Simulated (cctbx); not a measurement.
# Fe: X-ray structure factors against experiment

Fe, cubic, space group Im3̄m (No. 229); a = 2.863 Å. The computed values come from a density by PBE in GPAW (a 700 eV cutoff and 19 × 19 × 19 k-points); “free atoms” stands for superposed spherical atoms, computed with PBE as well. The run is spin-polarised and started ferromagnetic. The measured values come from quantitative convergent-beam electron diffraction near zone axes, 10 to 20 patterns a value, Debye–Waller factors refined with them and taken out, at 100 K (X. Sang, A. Kulovits, G. Wang and J. Wiezorek, arXiv:1210.6381 (2012)). Values are per atom (the cell's value over the absolute value of its phase sum).

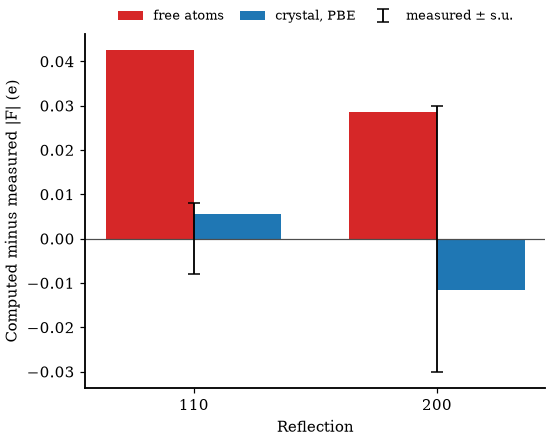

| reflection | measured (e) | free atoms (e) | crystal (e) |
| --- | --- | --- | --- |
| 110 | 18.311 ± 0.008 | 18.354 | 18.317 |
| 200 | 15.17 ± 0.03 | 15.198 | 15.159 |

Summed over the reflections shown, the free atoms miss the measurement by 0.21 % and the crystal's density by 0.051 %. Bonding explains most of this misfit. The largest miss of the computed density is on 200: 15.159 e against 15.17 ± 0.03 e measured.

Measured cost of this study's runs, whether or not they are used above (Fe), on shared hosts:

| program | run | level | atoms | k-mesh | cutoff | hardware | wall time |
| --- | --- | --- | --- | --- | --- | --- | --- |
| GPAW | SCF and density | PBE, spin-polarised | 1 | 19×19×19 | 700 eV | 4 MPI ranks of Arm Neoverse V1 | 17 s |
| cctbx | structure factors | – | – | – | – | 1 thread of Arm Neoverse V1 | 0.36 s |

Each time is that of one step. Some steps read the files of earlier runs, which need not all be listed here.
